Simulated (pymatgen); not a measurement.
# Ga₃Ir: neutron powder diffraction

Ga₃Ir is tetragonal, space group P4₂/mnm (No. 136). The neutron powder pattern was calculated from the crystal structure from 10° to 50° for neutrons of 1.5402 Å (kinematic theory, the nuclei alone scatter, the atoms at rest). Lines under 1 % of the strongest are left out.

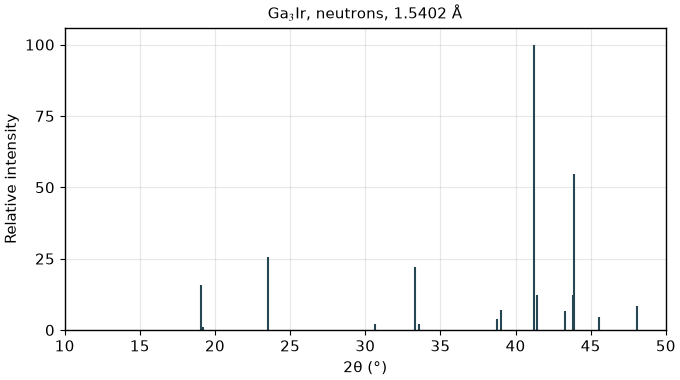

**What d belongs to the highest line, at 2θ = 41.23°?** d = λ / (2 sin θ) = 1.5402 / (2 × sin 20.615°) = 2.187 Å; the planes are (212).

**Where would the line at 23.50° stand with neutrons of 2.4 Å?** The spacing stays at 3.782 Å, so sin θ = 2.4 / (2 × 3.782) = 0.3173 and 2θ = 37.0°.

**(310) stands at 43.86° and (212) at 41.23°. What are a and c of this tetragonal cell?** (310) gives a = d√(h² + k²) = 2.062 × 3.162 = 6.52 Å. With it (212), at d = 2.187 Å, leaves l²/c² = 1/d² − (h² + k²)/a² = 0.0915 Å⁻², so c = 6.61 Å.

The run (pymatgen, neutron powder pattern, Ga3Ir) took 2 s on 1 thread of Arm Neoverse N1, shared host.
